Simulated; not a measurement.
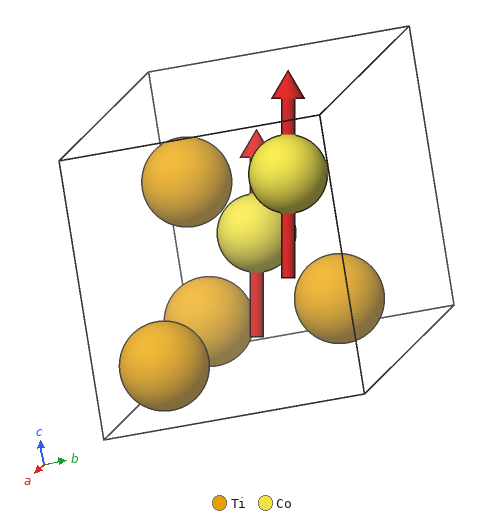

Crystal structure, spheres-only style, seen slightly off an axis. One simulation cell is framed, with atoms on its boundary repeated. Arrows are the site magnetic moments above 0.25 μB; longer means larger, and red and blue are up and down (without spin-orbit coupling the axis itself is arbitrary).

This is the state reached for Ti2Co. Electronic-structure method: unnamed code, DFT PBE, scalar-relativistic, plane waves, PAW. Parameters: 420 eV cutoff, 12×12×12 k-mesh, Gaussian smearing of 0.2 eV, collinear spins.

Classify the order and state the moments.

Answer. Ferromagnetic (within this cell). Site moments: 2 Co +1.3 μB. The net spin moment of the whole cell is 2.1 μB, including what lies between the atoms and on sites without an arrow.

It goes back to a structure as deposited in the Crystallography Open Database. It is drawn as it came out of a relaxation with the program, DFT PBE, scalar-relativistic, plane waves, PAW.

Timing: the PBE cell relaxation behind this (6 atoms in its input) needed 77 s on 4 threads of Intel Xeon Platinum 8259CL (Skylake/Cascade Lake), with a peak memory of 0.84 GiB. The host was shared with other jobs. The program was a development build.
